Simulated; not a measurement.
# ZrS: two normal modes frozen in

How does the energy of ZrS (Fm-3m, No. 225; 2 atoms in the cell) change over two coordinates at once? A grid of runs gives the map.

The COD entry's cell or inner coordinates are ideal or old and differ from later refinements, so a difference from it is no clean test against experiment.

Program: an electronic-structure code. Level of theory: DFT PBE, scalar-relativistic, plane waves, PAW. These are calculated values, not measurements.

1 further run of the same task is left out (set aside as unsound or not needed).

## Step 1: Starting point

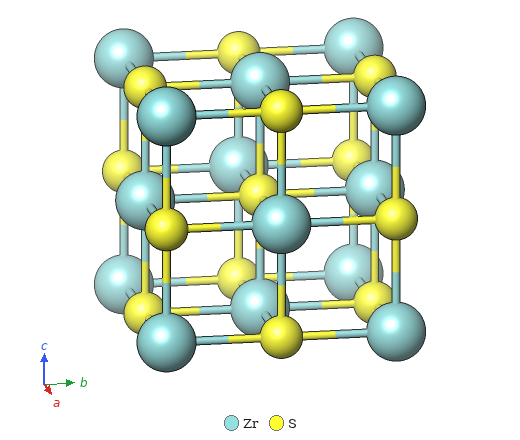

Start, viewed slightly off an axis; zirconium light teal, sulfur yellow. Atoms on the faces are drawn again on the opposite ones. The cell drawn here is the conventional one.

As a file:

```xyz
2
Lattice="0.0000 2.6250 2.6250 2.6250 0.0000 2.6250 2.6250 2.6250 0.0000" Properties=species:S:1:pos:R:3 pbc="T T T"
Zr    0.0000    0.0000    0.0000
S     2.6250    2.6250    2.6250
```

The structure comes from the Crystallography Open Database.

## Step 2: Probe: one point at the start

Contents of input.yaml:

```yaml
crystal:
  lattice:
    - [0.0, 2.625, 2.625]
    - [2.625, 0.0, 2.625]
    - [2.625, 2.625, 0.0]
  atoms:
    - { symbol: Zr, position: [0.0, 0.0, 0.0] }
    - { symbol: S, position: [0.5, 0.5, 0.5] }
basis:
  ecutwfc: 420
kpoints:
  mp_grid: { grid: [6, 6, 6] }
hamiltonian:
  xc: pbe
scf:
  occupations: { method: gaussian, width: 0.1 }
output:
  forces: true
  stress: true
  eigenvalues: true
```

The run is started by

```
$ dft run input.yaml --threads 1 --pin off --max-ram 2048MiB --backend cpu --events-out ev --progress --plain --runs-dir out
```

What it wrote (excerpt; [...] marks lines left out):

```text
Warning: RAYON_NUM_THREADS=1 ignored (pool sized by the plan → 1); use --threads N
[...]
Pseudopotentials: kind: paw
Pseudopotential: Zr, paw, valence charge 12, recommended cutoff 420 eV (normal), Zr.paw
Pseudopotential: S, paw, valence charge 6, recommended cutoff 420 eV (normal), S.paw
Functional definition: PBE
[...]
Crystal: 2 atoms, lattice volume = 36.176 Å³
Basis set: ecut = 420 eV, 725 PW (Γ), exchange–correlation on 50×50×50 points (8 copies of the dense FFT grid, shifted against one another)
Bands: 13, of which v1, the nominal top of the filled ones, is band 9 counted from 1 (8 counted from 0)
Symmetry: 48 space group operations
Space group: Fm-3m (ITA 225), of the structure as read, at distance tolerance 3.3e-5 Å
k-points: 16 of 216
[...]
SCF iter   1: F=—  HF=-5088.646324 eV  |F-HF|=—  |Δ(HF+E_count)|=         —  Δρ=2.67e-3  dr2=2.10e-3  ethr=1.77e-3  ⟨swp⟩=5.4  Hψ=2604  notcnv=0
[...]
SCF iter   6: F=-5088.643810 eV  HF=-5088.643810 eV  |F-HF|=9.09e-10  |Δ(HF+E_count)|=   1.20e-7  Δρ=4.35e-6  dr2=5.17e-9  ethr=5.56e-10  ⟨swp⟩=6.9  Hψ=1106  notcnv=0
[...]
SCF converged after 6 iterations
Free energy (F): -5088.643810 eV
[...]
E sigma→0 (E₀):  -5088.637188 eV
Entropy (-TS):   -0.013244 eV (-6.622 meV/atom)
Fermi energy:    14.704672 eV
[...]
--- Forces (eV/Å), atoms counted from 1 ---
  atom   1  Zr    -0.00000000    -0.00000000    -0.00000000
  atom   2  S      0.00000000    -0.00000000     0.00000000
[...]
--- Stress (GPa, compression-positive) ---
       -1.325388      -0.000000      -0.000000
       -0.000000      -1.325388       0.000000
        0.000000       0.000000      -1.325388
  P = ⅓ Tr σ = -1.3254 GPa (-13.254 kbar)
--- Band table (eV; the first three rows and the last of 16) ---
  k-point 0: bands = ["-35.4203", "-13.3851", "-13.3851", "-13.3851", "-1.2465", "11.0657", "11.0657", "11.0657", "13.2567", "13.2567", "13.2567", "13.9250", "13.9250", "16.4692", "21.8062", "26.6891", "26.6891"]
[...]
```

Wall time 0.82 s (1 thread of AMD EPYC 7R43 (Zen 3), shared host); peak memory 0.34 GiB.

Read-out: pressure -1.3 GPa, largest force 0.00 eV/Å, gap on this mesh none (metal). By this gap the next run takes a mesh of 14×14×14.

## Step 3: The relaxation

input.yaml, as its differences from that of step 2:

```diff
@@ -11,3 +11,3 @@
 kpoints:
-  mp_grid: { grid: [6, 6, 6] }
+  mp_grid: { grid: [14, 14, 14] }
 hamiltonian:
@@ -20 +20,6 @@
   eigenvalues: true
+relax:
+  adjacent_minimum: "off"
+  f_tol: 0.005
+  max_steps: 80
+  cell: { stress_tol: 0.05 }
```

The run is started by

```
$ dft run input.yaml --threads 1 --pin off --max-ram 2048MiB --backend cpu --events-out ev --progress --plain --runs-dir out
```

What it wrote (excerpt; [...] marks lines left out):

```text
Warning: RAYON_NUM_THREADS=1 ignored (pool sized by the plan → 1); use --threads N
[...]
Pseudopotentials: kind: paw
Pseudopotential: Zr, paw, valence charge 12, recommended cutoff 420 eV (normal), Zr.paw
Pseudopotential: S, paw, valence charge 6, recommended cutoff 420 eV (normal), S.paw
Functional definition: PBE
[...]
Crystal: 2 atoms, lattice volume = 36.176 Å³
Basis set: ecut = 420 eV, 725 PW (Γ), exchange–correlation on 50×50×50 points (8 copies of the dense FFT grid, shifted against one another)
Bands: 13, of which v1, the nominal top of the filled ones, is band 9 counted from 1 (8 counted from 0)
Symmetry: 48 space group operations
Space group: Fm-3m (ITA 225), of the structure as read, at distance tolerance 3.3e-5 Å
k-points: 104 of 2744
[...]
SCF iter   1: F=—  HF=-5088.684868 eV  |F-HF|=—  |Δ(HF+E_count)|=         —  Δρ=1.62e-3  dr2=6.51e-4  ethr=1.77e-3  ⟨swp⟩=5.3  Hψ=16984  notcnv=0
[...]
        0.000000      -0.022354       0.000000
       -0.000000       0.000000      -0.022354
  P = ⅓ Tr σ = -0.0224 GPa (-0.224 kbar)
--- Band table (eV; the first three rows and the last of 104) ---
  k-point 0: bands = ["-35.1676", "-13.1354", "-13.1354", "-13.1354", "-1.1068", "11.2590", "11.2590", "11.2590", "13.4395", "13.4395", "13.4395", "14.1212", "14.1212", "16.7726", "22.0140", "27.0037", "27.0037"]
[...]
--- Relaxed structure (3 steps of the walk, 3 accepted, 1 SCFs on fresh bases) ---
  F+E_penalty+E_count = -5088.68526772 eV   max|allowed force component| = 1.512e-29 eV/Å   (the final SCF, on the basis selected at the relaxed cell)
  cell:  # Å, volume = 35.7336 Å³
    - [1.3056890834294951e-33, 2.6142601006074506, 2.6142601006074506]
    - [2.6142601006074506, 5.732293537007529e-35, 2.6142601006074506]
    - [2.6142601006074506, 2.6142601006074506, -3.5667604230269136e-34]
  atoms:
    - { symbol: Zr, position: [-1.1463868716566367e-36, 7.642579144370339e-37, 1.3756642459905785e-35] }
    - { symbol: S, position: [0.49999999999999994, 0.49999999999999994, 0.49999999999999994] }
```

It took 12 s on 1 thread of AMD EPYC 7R43 (Zen 3), shared host; peak memory 0.42 GiB.

Step by step:

```
step  energy from step 1 (eV/cell)  largest force component (eV/Å)  pressure (GPa)  volume (Å³)
   1                        0.0000                          0.0000           -1.62        36.18
   2                       -0.0016                          0.0000            1.01        35.46
   3                       -0.0024                          0.0000           -0.02        35.73
   4                       -0.0023                          0.0000           -0.02        35.73
```

Step 1 is the start. Step 4 repeats the geometry before it on a plane-wave basis chosen anew for that cell, so its energy need not be comparable with the rows above.

Lengths and angles in the start's conventional setting:

|  | before | after | change |
| --- | --- | --- | --- |
| a (Å) | 5.250 | 5.229 | -0.4 % |
| b (Å) | 5.250 | 5.229 | -0.4 % |
| c (Å) | 5.250 | 5.229 | -0.4 % |
| volume (Å³/atom) | 18.09 | 17.87 | -1.2 % |
| shortest distance (Å) | 2.625 | 2.614 | -0.4 % |
| space group (0.01 Å) | Fm-3m | Fm-3m | same |

The run keeps the 48 symmetry operations of the start, so it could not have lowered the symmetry.

## Step 4: Reference cell

Contents of input.yaml:

```yaml
crystal:
  lattice:
    - [0.0, 2.6142601006, 2.6142601006]
    - [2.6142601006, 0.0, 2.6142601006]
    - [2.6142601006, 2.6142601006, 0.0]
  atoms:
    - { symbol: Zr, position: [0.0, 0.0, 0.0] }
    - { symbol: S, position: [0.5, 0.5, 0.5] }
basis:
  ecutwfc: 420
kpoints:
  mp_grid: { grid: [14, 14, 14] }
hamiltonian:
  xc: pbe
scf:
  occupations: { method: gaussian, width: 0.15 }
output:
  forces: true
  stress: true
  eigenvalues: true
```

The run is started by

```
$ dft run input.yaml --threads 1 --pin off --max-ram 2048MiB --backend cpu --events-out ev --progress --plain --runs-dir out
```

What it wrote (excerpt; [...] marks lines left out):

```text
Warning: RAYON_NUM_THREADS=1 ignored (pool sized by the plan → 1); use --threads N
[...]
Pseudopotentials: kind: paw
Pseudopotential: Zr, paw, valence charge 12, recommended cutoff 420 eV (normal), Zr.paw
Pseudopotential: S, paw, valence charge 6, recommended cutoff 420 eV (normal), S.paw
Functional definition: PBE
[...]
Crystal: 2 atoms, lattice volume = 35.734 Å³
Basis set: ecut = 420 eV, 725 PW (Γ), exchange–correlation on 50×50×50 points (8 copies of the dense FFT grid, shifted against one another)
Bands: 13, of which v1, the nominal top of the filled ones, is band 9 counted from 1 (8 counted from 0)
Symmetry: 48 space group operations
Space group: Fm-3m (ITA 225), of the structure as read, at distance tolerance 3.3e-5 Å
k-points: 104 of 2744
[...]
SCF iter   1: F=—  HF=-5088.691693 eV  |F-HF|=—  |Δ(HF+E_count)|=         —  Δρ=1.61e-3  dr2=6.54e-4  ethr=1.77e-3  ⟨swp⟩=5.4  Hψ=16771  notcnv=0
[...]
SCF iter   6: F=-5088.689850 eV  HF=-5088.689850 eV  |F-HF|=7.79e-9  |Δ(HF+E_count)|=   5.43e-8  Δρ=6.56e-6  dr2=1.75e-8  ethr=5.56e-10  ⟨swp⟩=6.8  Hψ=7284  notcnv=0
[...]
SCF converged after 6 iterations
Free energy (F): -5088.689850 eV
[...]
E sigma→0 (E₀):  -5088.681790 eV
Entropy (-TS):   -0.016120 eV (-8.060 meV/atom)
Fermi energy:    14.824168 eV
[...]
--- Forces (eV/Å), atoms counted from 1 ---
  atom   1  Zr    -0.00000000     0.00000000    -0.00000000
  atom   2  S      0.00000000     0.00000000     0.00000000
[...]
--- Stress (GPa, compression-positive) ---
        0.002776      -0.000000      -0.000000
        0.000000       0.002776      -0.000000
       -0.000000      -0.000000       0.002776
  P = ⅓ Tr σ = 0.0028 GPa (0.028 kbar)
--- Band table (eV; the first three rows and the last of 104) ---
  k-point 0: bands = ["-35.1667", "-13.1346", "-13.1346", "-13.1346", "-1.1068", "11.2589", "11.2589", "11.2589", "13.4397", "13.4397", "13.4397", "14.1216", "14.1216", "16.7727", "22.0141", "27.0039", "27.0039"]
[...]
```

Wall time 3.2 s (1 thread of AMD EPYC 7R43 (Zen 3), shared host); peak memory 0.4 GiB.

## Step 5: Harmonic modes of this cell

input.yaml, as its differences from that of step 4:

```diff
@@ -17,4 +17,8 @@
 output:
-  forces: true
-  stress: true
   eigenvalues: true
+phonons:
+  method: fd
+  supercell: [1, 1, 1]
+  amplitude: 0.02
+  eigenvectors: true
+  dielectric: false
```

The run is started by

```
$ dft run input.yaml --threads 1 --pin off --max-ram 2048MiB --backend cpu --events-out ev --progress --plain --runs-dir out
```

What it wrote (excerpt; [...] marks lines left out):

```text
Warning: RAYON_NUM_THREADS=1 ignored (pool sized by the plan → 1); use --threads N
[...]
Pseudopotentials: kind: paw
Pseudopotential: Zr, paw, valence charge 12, recommended cutoff 420 eV (normal), Zr.paw
Pseudopotential: S, paw, valence charge 6, recommended cutoff 420 eV (normal), S.paw
Functional definition: PBE
[...]
Crystal: 2 atoms, lattice volume = 35.734 Å³
Basis set: ecut = 420 eV, 725 PW (Γ), exchange–correlation on 50×50×50 points (8 copies of the dense FFT grid, shifted against one another)
Bands: 13, of which v1, the nominal top of the filled ones, is band 9 counted from 1 (8 counted from 0)
Symmetry: 48 space group operations
k-points: 104 of 2744
[...]
SCF iter   1: F=—  HF=-5088.691693 eV  |F-HF|=—  |Δ(HF+E_count)|=         —  Δρ=1.61e-3  dr2=6.54e-4  ethr=1.77e-3  ⟨swp⟩=5.4  Hψ=16771  notcnv=0
[...]
  atom   2  S      0.00000000    -0.00000000    -0.00000000
[...]
--- Band table (eV; the first three rows and the last of 104) ---
  k-point 0: bands = ["-35.1668", "-13.1348", "-13.1348", "-13.1348", "-1.1069", "11.2589", "11.2589", "11.2589", "13.4397", "13.4397", "13.4397", "14.1215", "14.1215", "16.7727", "22.0141", "27.0038", "27.0038"]
[...]
--- Phonons: 2 displaced members + reference (amplitude 0.02 Å, Σ member SCF iterations 13) ---
  symmetry images taken by strict's conditions (phonons.symmetry_images: auto; settled by no image being taken that strict refuses)
  ASR residual: 1.798e-4 → 0.000e0 eV/Å²; symmetrization residual: 1.266e-4 eV/Å²
  largest component of a force at the reference: 3.7e-30 eV/Å
  ASR residual per site (eV/Å²): 1.80e-4 2.08e-5
  Γ frequencies (cm⁻¹): 0.00 0.00 0.00 240.47 240.47 240.47
  density of states and harmonic sums: on the 20×20×20 q-mesh, interpolated from the force constants of a 1×1×1 supercell (no non-analytic term)
  largest difference from the sums on the solved wave vectors: F 5.18e-1 eV, S 7.76e-4 and C_V 2.58e-4 eV/K
[...]
```

It took 22 s on 1 thread of AMD EPYC 7R43 (Zen 3), shared host; peak memory 0.51 GiB.

Wavenumbers in cm⁻¹, from the file of eigenvectors (i: imaginary; no LO–TO term): 1: 0, 2: 0, 3: 0, 4: 240, 5: 240, 6: 240. Three modes near zero are the rigid translations.

## Step 6: Plan of the scan

The energy is mapped over two normal modes frozen in (zone-centre modes of the cell shown).

The axes are (1) amplitude of mode 4 (240 cm⁻¹), largest displacement: 11 values from −0.180 Å; (2) amplitude of mode 5 (240 cm⁻¹), largest displacement: 11 values from −0.180 Å.

Nothing else is relaxed (the cell and all other modes fixed). Energies count from the relaxed high-symmetry cell. Points are written as (first, second).

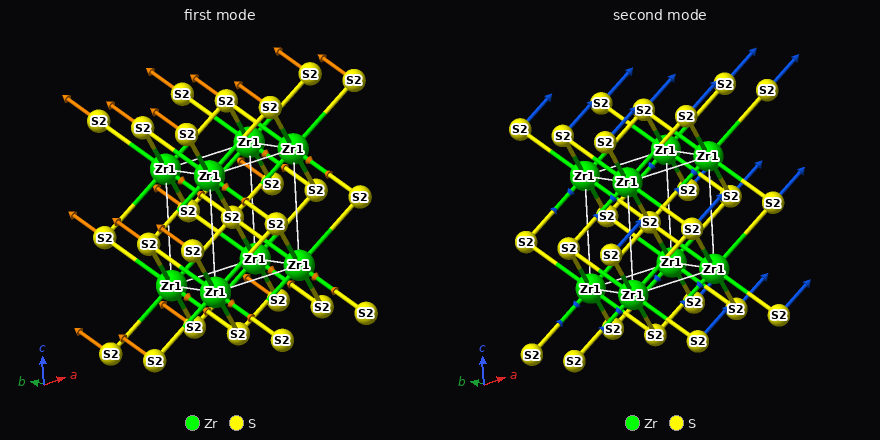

The reference structure; its two panels give the patterns of the first and the second mode as arrows.

The patterns, per unit of each coordinate (Å):

```csv
atom,x1,y1,z1,x2,y2,z2
Zr1,-0.351,0.000,0.000,0.000,-0.351,0.000
S2,1.000,0.000,0.000,0.000,1.000,0.000
```

Below, 8 of the grid's runs; all are launched alike.

## Step 7: The run at (−0.108 Å, −0.036 Å)

Contents of input.yaml:

```yaml
crystal:
  lattice:
    - [0.0, 2.6142601006, 2.6142601006]
    - [2.6142601006, 0.0, 2.6142601006]
    - [2.6142601006, 2.6142601006, 0.0]
  atoms:
    - { symbol: Zr, position: [-0.004839638, 0.004839638, 0.0096792759] }
    - { symbol: S, position: [0.5137706267, 0.4862293733, 0.4724587466] }
basis:
  ecutwfc: 420
kpoints:
  mp_grid: { grid: [14, 14, 14] }
hamiltonian:
  xc: pbe
scf:
  occupations: { method: gaussian, width: 0.15 }
output:
  forces: true
  stress: true
  eigenvalues: true
```

The run is started by

```
$ dft run input.yaml --threads 1 --pin off --max-ram 2048MiB --backend cpu --events-out ev --progress --plain --runs-dir out
```

What it wrote (excerpt; [...] marks lines left out):

```text
Warning: RAYON_NUM_THREADS=1 ignored (pool sized by the plan → 1); use --threads N
[...]
Pseudopotentials: kind: paw
Pseudopotential: Zr, paw, valence charge 12, recommended cutoff 420 eV (normal), Zr.paw
Pseudopotential: S, paw, valence charge 6, recommended cutoff 420 eV (normal), S.paw
Functional definition: PBE
[...]
Crystal: 2 atoms, lattice volume = 35.734 Å³
Basis set: ecut = 420 eV, 725 PW (Γ), exchange–correlation on 50×50×50 points (8 copies of the dense FFT grid, shifted against one another)
Bands: 13, of which v1, the nominal top of the filled ones, is band 9 counted from 1 (8 counted from 0)
Symmetry: 2 space group operations
Space group: Cm (ITA 8), of the structure as read, at distance tolerance 3.3e-5 Å
k-points: 744 of 2744 (time reversal used)
[...]
SCF iter   1: F=—  HF=-5088.628127 eV  |F-HF|=—  |Δ(HF+E_count)|=         —  Δρ=2.00e-3  dr2=8.95e-4  ethr=1.77e-3  ⟨swp⟩=5.6  Hψ=121457  notcnv=0
[...]
SCF iter   6: F=-5088.626062 eV  HF=-5088.626062 eV  |F-HF|=1.49e-10  |Δ(HF+E_count)|=   3.71e-8  Δρ=4.15e-6  dr2=5.03e-9  ethr=5.56e-10  ⟨swp⟩=7.0  Hψ=53016  notcnv=0
[...]
SCF converged after 6 iterations
Free energy (F): -5088.626062 eV
[...]
E sigma→0 (E₀):  -5088.617612 eV
Entropy (-TS):   -0.016900 eV (-8.450 meV/atom)
Fermi energy:    14.786505 eV
[...]
--- Forces (eV/Å), atoms counted from 1 ---
  atom   1  Zr    -0.83719111    -0.23928944     0.00000000
  atom   2  S      0.83718935     0.23928829     0.00000000
[...]
--- Stress (GPa, compression-positive) ---
        4.577091      -0.374823       0.000000
       -0.374823       0.187240       0.000000
        0.000000       0.000000      -0.355357
  P = ⅓ Tr σ = 1.4697 GPa (14.697 kbar)
--- Band table (eV; the first three rows and the last of 744) ---
  k-point 0: bands = ["-35.1460", "-13.1351", "-13.1164", "-13.1146", "-1.1039", "11.0276", "11.0676", "11.0729", "13.4529", "13.6454", "13.6703", "14.1797", "14.4469", "16.7332", "21.8714", "26.9774", "26.9942"]
[...]
```

Run time: 34 s. Hardware: 1 thread of AMD EPYC 7R43 (Zen 3), shared host; peak memory 0.81 GiB.

Energy on the map's scale: 64 meV.

## Step 8: The run at (−0.036 Å, −0.036 Å)

input.yaml, as its differences from that of step 7:

```diff
@@ -6,4 +6,4 @@
   atoms:
-    - { symbol: Zr, position: [-0.004839638, 0.004839638, 0.0096792759] }
-    - { symbol: S, position: [0.5137706267, 0.4862293733, 0.4724587466] }
+    - { symbol: Zr, position: [0.0, 0.0, 0.004839638] }
+    - { symbol: S, position: [0.5, 0.5, 0.4862293733] }
 basis:
```

The run is started by

```
$ dft run input.yaml --threads 1 --pin off --max-ram 2048MiB --backend cpu --events-out ev --progress --plain --runs-dir out
```

What it wrote (excerpt; [...] marks lines left out):

```text
Warning: RAYON_NUM_THREADS=1 ignored (pool sized by the plan → 1); use --threads N
[...]
Pseudopotentials: kind: paw
Pseudopotential: Zr, paw, valence charge 12, recommended cutoff 420 eV (normal), Zr.paw
Pseudopotential: S, paw, valence charge 6, recommended cutoff 420 eV (normal), S.paw
Functional definition: PBE
[...]
Crystal: 2 atoms, lattice volume = 35.734 Å³
Basis set: ecut = 420 eV, 725 PW (Γ), exchange–correlation on 50×50×50 points (8 copies of the dense FFT grid, shifted against one another)
Bands: 13, of which v1, the nominal top of the filled ones, is band 9 counted from 1 (8 counted from 0)
Symmetry: 4 space group operations
Space group: Imm2 (ITA 44), of the structure as read, at distance tolerance 3.3e-5 Å
k-points: 428 of 2744 (time reversal used)
[...]
SCF iter   1: F=—  HF=-5088.679733 eV  |F-HF|=—  |Δ(HF+E_count)|=         —  Δρ=1.66e-3  dr2=6.64e-4  ethr=1.77e-3  ⟨swp⟩=5.5  Hψ=69495  notcnv=0
[...]
SCF iter   6: F=-5088.677802 eV  HF=-5088.677802 eV  |F-HF|=2.50e-8  |Δ(HF+E_count)|=   1.07e-7  Δρ=9.97e-6  dr2=4.40e-8  ethr=5.56e-10  ⟨swp⟩=5.8  Hψ=32679  notcnv=0
[...]
SCF converged after 6 iterations
Free energy (F): -5088.677802 eV
[...]
E sigma→0 (E₀):  -5088.669724 eV
Entropy (-TS):   -0.016155 eV (-8.078 meV/atom)
Fermi energy:    14.816082 eV
[...]
--- Forces (eV/Å), atoms counted from 1 ---
  atom   1  Zr    -0.25074403    -0.25074403     0.00000000
  atom   2  S      0.25075206     0.25075206     0.00000000
[...]
--- Stress (GPa, compression-positive) ---
        0.480301      -0.120142       0.000000
       -0.120142       0.480301       0.000000
        0.000000       0.000000      -0.082358
  P = ⅓ Tr σ = 0.2927 GPa (2.927 kbar)
--- Band table (eV; the first three rows and the last of 428) ---
  k-point 0: bands = ["-35.1621", "-13.1327", "-13.1322", "-13.1302", "-1.1060", "11.2101", "11.2161", "11.2193", "13.4375", "13.4846", "13.4940", "14.1455", "14.1790", "16.7648", "21.9848", "26.9986", "27.0138"]
[...]
```

It took 22 s on 1 thread of AMD EPYC 7R43 (Zen 3), shared host; peak memory 0.62 GiB.

Energy on the map's scale: 12 meV.

## Step 9: The run at (−0.108 Å, −0.108 Å)

input.yaml, as its differences from that of step 8:

```diff
@@ -6,4 +6,4 @@
   atoms:
-    - { symbol: Zr, position: [0.0, 0.0, 0.004839638] }
-    - { symbol: S, position: [0.5, 0.5, 0.4862293733] }
+    - { symbol: Zr, position: [0.0, 0.0, 0.0145189139] }
+    - { symbol: S, position: [0.5, 0.5, 0.4586881198] }
 basis:
```

The run is started by

```
$ dft run input.yaml --threads 1 --pin off --max-ram 2048MiB --backend cpu --events-out ev --progress --plain --runs-dir out
```

What it wrote (excerpt; [...] marks lines left out):

```text
Warning: RAYON_NUM_THREADS=1 ignored (pool sized by the plan → 1); use --threads N
[...]
Pseudopotentials: kind: paw
Pseudopotential: Zr, paw, valence charge 12, recommended cutoff 420 eV (normal), Zr.paw
Pseudopotential: S, paw, valence charge 6, recommended cutoff 420 eV (normal), S.paw
Functional definition: PBE
[...]
Crystal: 2 atoms, lattice volume = 35.734 Å³
Basis set: ecut = 420 eV, 725 PW (Γ), exchange–correlation on 50×50×50 points (8 copies of the dense FFT grid, shifted against one another)
Bands: 13, of which v1, the nominal top of the filled ones, is band 9 counted from 1 (8 counted from 0)
Symmetry: 4 space group operations
Space group: Imm2 (ITA 44), of the structure as read, at distance tolerance 3.3e-5 Å
k-points: 428 of 2744 (time reversal used)
[...]
SCF iter   1: F=—  HF=-5088.577826 eV  |F-HF|=—  |Δ(HF+E_count)|=         —  Δρ=2.15e-3  dr2=1.02e-3  ethr=1.77e-3  ⟨swp⟩=5.6  Hψ=69941  notcnv=0
[...]
SCF iter   6: F=-5088.575747 eV  HF=-5088.575747 eV  |F-HF|=1.07e-9  |Δ(HF+E_count)|=   4.15e-9  Δρ=4.77e-6  dr2=7.00e-9  ethr=5.56e-10  ⟨swp⟩=7.0  Hψ=30181  notcnv=0
[...]
SCF converged after 6 iterations
Free energy (F): -5088.575747 eV
[...]
E sigma→0 (E₀):  -5088.567803 eV
Entropy (-TS):   -0.015889 eV (-7.944 meV/atom)
Fermi energy:    14.755473 eV
[...]
--- Forces (eV/Å), atoms counted from 1 ---
  atom   1  Zr    -0.82579619    -0.82579619     0.00000000
  atom   2  S      0.82579450     0.82579450     0.00000000
[...]
--- Stress (GPa, compression-positive) ---
        4.183731      -1.167718       0.000000
       -1.167718       4.183731       0.000000
       -0.000000       0.000000      -0.598551
  P = ⅓ Tr σ = 2.5896 GPa (25.896 kbar)
--- Band table (eV; the first three rows and the last of 428) ---
  k-point 0: bands = ["-35.1298", "-13.1201", "-13.1156", "-13.1007", "-1.1023", "10.8847", "10.9236", "10.9537", "13.4168", "13.7318", "13.8685", "14.3777", "14.5870", "16.7016", "21.7604", "26.9597", "27.0899"]
[...]
```

Wall time 22 s (1 thread of AMD EPYC 7R43 (Zen 3), shared host); peak memory 0.63 GiB.

Energy on the map's scale: 114 meV.

(Continued in part 2 of 2.)
